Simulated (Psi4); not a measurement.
# B3LYP/6-31G(d) (spherical functions) run of CH2Br2 (dibromomethane)

Aim: the vertical ionisation energy of CH2Br2 (dibromomethane) at B3LYP/6-31G* (spherical functions), from 2 runs. 

Program for the calculation: Psi4 1.11.

**The experiment to reproduce.**

NIST CCCBDB quotes, for the gas: dipole moment 1.43 D.

The runs below are set against these values where they give the same quantity.

### Step 1. The system as given

CH2Br2 has 5 atoms, charge 0, and is taken as a singlet. SMILES: `BrCBr`. The shape is that of a PBE0-D4/def2-TZVP optimisation.

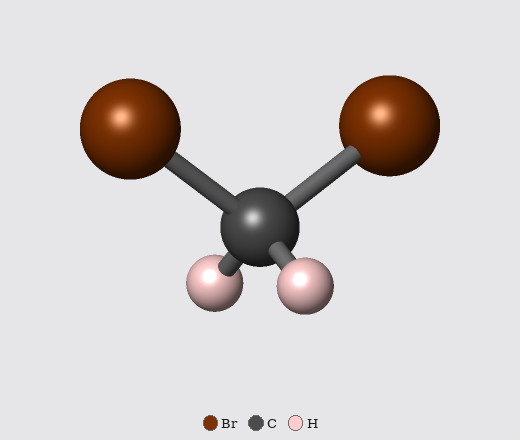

Viewed from a chosen angle; bromine brown, carbon dark grey, hydrogen pink.

### Step 2. Energy and forces at B3LYP/6-31G(d) (spherical functions)

ch2br2.py

```python
import psi4

psi4.set_memory(2200000000)
psi4.set_num_threads(1)
psi4.set_output_file('run.log', False)

m = psi4.geometry("""
0 1
Br    -1.10051980    -1.65037341     2.83519390
C     -0.19851573     0.23445832    -0.13600359
Br     3.04907310    -0.65033035    -1.50106615
H     -0.14329793     2.21725346     0.37424136
H     -1.60673964    -0.15098912    -1.57238442
units bohr
symmetry c1
no_reorient
no_com
""")

options = {'basis': '6-31G*', 'puream': True, 'e_convergence': 1e-09, 'd_convergence': 1e-08, 'scf_type': 'pk', 'dft_radial_points': 99, 'dft_spherical_points': 590}
psi4.set_options(options)

result, w = psi4.gradient("b3lyp", molecule=m, return_wfn=True)
psi4.oeprop(w, "QUADRUPOLE", "LOWDIN_CHARGES", "MAYER_INDICES")
print('gradient / Eh bohr^-1')
print(result.np.round(6))
print(f'energy = {w.energy():.10f} Eh')
for k, v in sorted(psi4.core.scalar_variables().items()):
    print(f'{k:45s} {v:18.10f}')
```

Command:

```sh
$ python ch2br2.py
```

run.log:

```text
[...]
  Running in c1 symmetry.
[...]
  Nuclear repulsion =  353.005280983519356
[...]
  Multiplicity = 1
[...]
  Nalpha       = 39
  Nbeta        = 39
[...]
    Number of basis functions: 82
[...]
   @RKS iter   1: -5186.49926550903274   -2.55625e+00   2.46876e-02 ADIIS/DIIS
[...]
   @RKS iter  10: -5187.04956371083063   -8.18545e-12   3.96159e-09 DIIS
[...]
    Orbital Energies [Eh]
    ---------------------
    Doubly Occupied:
       1A   -482.828725     2A   -482.828715     3A    -62.524351
       4A    -62.524338     5A    -56.343878     6A    -56.343868
       7A    -56.339970     8A    -56.339961     9A    -56.339844
      10A    -56.339835    11A    -10.293859    12A     -8.721311
      13A     -8.721301    14A     -6.551921    15A     -6.551907
      16A     -6.538230    17A     -6.538220    18A     -6.537786
      19A     -6.537776    20A     -2.645773    21A     -2.645749
      22A     -2.641949    23A     -2.641939    24A     -2.641618
      25A     -2.641574    26A     -2.630776    27A     -2.630775
      28A     -2.630767    29A     -2.630765    30A     -0.860910
      31A     -0.783952    32A     -0.663676    33A     -0.494204
      34A     -0.441516    35A     -0.421069    36A     -0.308565
[...]
  @RKS Final Energy: -5187.04956371083063
   => Energetics <=
    Nuclear Repulsion Energy =            353.0052809835193557
    One-Electron Energy =               -7919.5588993183182538
    Two-Electron Energy =                2531.3473680078272992
    DFT Exchange-Correlation Energy =    -151.8433133838586286
    Empirical Dispersion Energy =           0.0000000000000000
    VV10 Nonlocal Energy =                  0.0000000000000000
    Total Energy =                      -5187.0495637108306255
[...]
  -Total Gradient:
     Atom            X                  Y                   Z
    ------   -----------------  -----------------  -----------------
       1        0.004007541832     0.005977811663    -0.010284974701
       2        0.004967490018    -0.005846452436     0.003374778068
       3       -0.011074532255     0.002350559445     0.005466088400
       4        0.000744379389    -0.001737325759     0.000315606440
       5        0.001357291949    -0.000747157107     0.001129988952
[...]
 Multipole Moments:
 ------------------------------------------------------------------------------------
     Multipole            Electronic (a.u.)      Nuclear  (a.u.)        Total (a.u.)
 ------------------------------------------------------------------------------------
 L = 1.  Multiply by 2.5417464519 to convert [e a0] to [Debye]
 Dipole X            :        -65.6392559           65.2582335           -0.3810224
 Dipole Y            :         77.5016138          -77.0516173            0.4499964
 Dipole Z            :        -44.9413216           44.6803067           -0.2610150
 Magnitude           :                                                    0.6448284
 L = 2.  Multiply by 1.3450342976 to convert [e a0^2] to [Debye ang]
 Quadrupole XX       :       -403.1145001          370.6182685          -32.4962316
 Quadrupole XY       :          6.0391766           -6.1866553           -0.1474787
[...]
```

On the terminal:

```text
gradient / Eh bohr^-1
[[ 0.004008  0.005978 -0.010285]
 [ 0.004967 -0.005846  0.003375]
 [-0.011075  0.002351  0.005466]
 [ 0.000744 -0.001737  0.000316]
 [ 0.001357 -0.000747  0.00113 ]]
energy = -5187.0495637108 Eh
CURRENT ENERGY                                  -5187.0495637108
CURRENT REFERENCE ENERGY                        -5187.0495637108
DD SOLVATION ENERGY                                 0.0000000000
DFT FUNCTIONAL TOTAL ENERGY                     -5187.0495637108
DFT TOTAL ENERGY                                -5187.0495637108
DFT VV10 ENERGY                                     0.0000000000
DFT XC ENERGY                                    -151.8433133839
GRID ELECTRONS ALPHA                               38.9999998349
GRID ELECTRONS BETA                                38.9999998349
GRID ELECTRONS TOTAL                               77.9999996699
NUCLEAR REPULSION ENERGY                          353.0052809835
ONE-ELECTRON ENERGY                             -7919.5588993183
PCM POLARIZATION ENERGY                             0.0000000000
PE ENERGY                                           0.0000000000
SCF ITERATION ENERGY                            -5187.0495637108
SCF ITERATIONS                                     10.0000000000
SCF TOTAL ENERGY                                -5187.0495637108
TWO-ELECTRON ENERGY                              2531.3473680078
XC GRID RADIAL POINTS                              99.0000000000
XC GRID SPHERICAL POINTS                          590.0000000000
XC GRID TOTAL POINTS                           271439.0000000000
```

Run time: 11 s. Hardware: 1 thread of Intel Xeon 6975P-C (Granite Rapids), shared host; peak memory 0.73 GiB.

### Step 3. The doublet cation: the energy at UB3LYP/6-31G(d) (spherical functions)

calc.in

```
memory 2200 mb

molecule geom {
  1 2
  Br
  C 1 1.922175
  Br 2 1.922092 1 113.76819
  H 2 1.083829 3 107.77884 1 119.4386
  H 2 1.083826 4 112.05163 3 -118.41518
  units angstrom
  symmetry c1
}

set globals {
  basis                6-31G*
  reference            uks
  puream               true
  e_convergence        1e-09
  d_convergence        1e-08
  scf_type             pk
  dft_radial_points    99
  dft_spherical_points 590
  maxiter              100
}

energy_value = energy("b3lyp")
```

Command:

```sh
$ psi4 calc.in calc.out -n 1
```

calc.out:

```text
[...]
  Running in c1 symmetry.
[...]
  Nuclear repulsion =  353.005302791344604
[...]
  Multiplicity = 2
[...]
  Nalpha       = 39
  Nbeta        = 38
[...]
    Number of basis functions: 82
[...]
   @UKS iter   1: -5186.21946615173238   -2.27645e+00   2.38876e-02 DIIS/ADIIS
[...]
   @UKS iter  12: -5186.66874004033070   -2.91038e-11   8.93222e-09 DIIS
[...]
   @S^2 Observed:                7.514917968E-01
[...]
    Orbital Energies [Eh]
    ---------------------
    Alpha Occupied:
       1A   -483.093741     2A   -483.093736     3A    -62.788081
       4A    -62.788072     5A    -56.607019     6A    -56.607014
       7A    -56.606254     8A    -56.606249     9A    -56.602723
      10A    -56.602720    11A    -10.529388    12A     -8.985053
      13A     -8.985048    14A     -6.812961    15A     -6.812950
      16A     -6.808268    17A     -6.808262    18A     -6.798152
      19A     -6.798149    20A     -2.908865    21A     -2.908858
      22A     -2.908121    23A     -2.908077    24A     -2.900694
      25A     -2.900691    26A     -2.896420    27A     -2.896416
      28A     -2.894940    29A     -2.894929    30A     -1.111128
      31A     -1.041056    32A     -0.907196    33A     -0.733718
      34A     -0.679896    35A     -0.661710    36A     -0.564937
[...]
  @UKS Final Energy: -5186.66874004033070
   => Energetics <=
    Nuclear Repulsion Energy =            353.0053027913446044
    One-Electron Energy =               -7899.5341255873045156
    Two-Electron Energy =                2511.4317138638216420
    DFT Exchange-Correlation Energy =    -151.5716311081920651
    Empirical Dispersion Energy =           0.0000000000000000
    VV10 Nonlocal Energy =                  0.0000000000000000
    Total Energy =                      -5186.6687400403307038
  UHF NO Occupations:
  HONO-2 :   37  A 1.9998590
  HONO-1 :   38  A 1.9997620
[...]
 Multipole Moments:
 ------------------------------------------------------------------------------------
     Multipole            Electronic (a.u.)      Nuclear  (a.u.)        Total (a.u.)
 ------------------------------------------------------------------------------------
 L = 1.  Multiply by 2.5417464519 to convert [e a0] to [Debye]
 Dipole X            :          0.0000049           -0.0000071           -0.0000022
 Dipole Y            :         -3.0652881            3.7637931            0.6985050
 Dipole Z            :         -1.9994969            2.4550715            0.4555747
 Magnitude           :                                                    0.8339409
[...]
```

Run time: 13 s. Hardware: 1 thread of Intel Xeon 6975P-C (Granite Rapids), shared host; peak memory 0.74 GiB.

### Step 4. Outcome

At B3LYP/6-31G* (spherical functions):

| quantity | value |
| --- | --- |
| singlet CH2Br2: total energy | -5187.04956 Eh |
| singlet CH2Br2: dipole moment | 1.64 D |
| singlet CH2Br2: HOMO energy | -7.83 eV |
| singlet CH2Br2: LUMO energy | -1.13 eV |
| singlet CH2Br2: HOMO–LUMO gap | 6.69 eV |
| singlet CH2Br2: largest force on an atom | 0.646 eV/Å |
| doublet cation: total energy | -5186.66874 Eh |
| doublet cation: HOMO energy (highest over α and β) | -14.07 eV |
| doublet cation: LUMO energy (lowest over α and β) | -12.81 eV |
| doublet cation: ⟨S²⟩ | 0.751 |
| vertical ionisation energy (to the doublet cation) | 10.363 eV |

The vertical ionisation energy comes to 10.36 eV (1000 kJ/mol). The largest force (singlet CH2Br2) is 0.65 eV/Å: the shape isn't a stationary point for this species at this level. The negative HOMO energy of the first species, 7.83 eV, lies 2.53 eV below that difference. With no_com the log's rotational constants are taken about the origin, not the centre of mass, so they aren't the molecule's. At B3LYP/6-31G*: Experiment gives 1.43 D for the dipole moment (NIST CCCBDB), so the computed value is 0.21 D (15 %) too high.
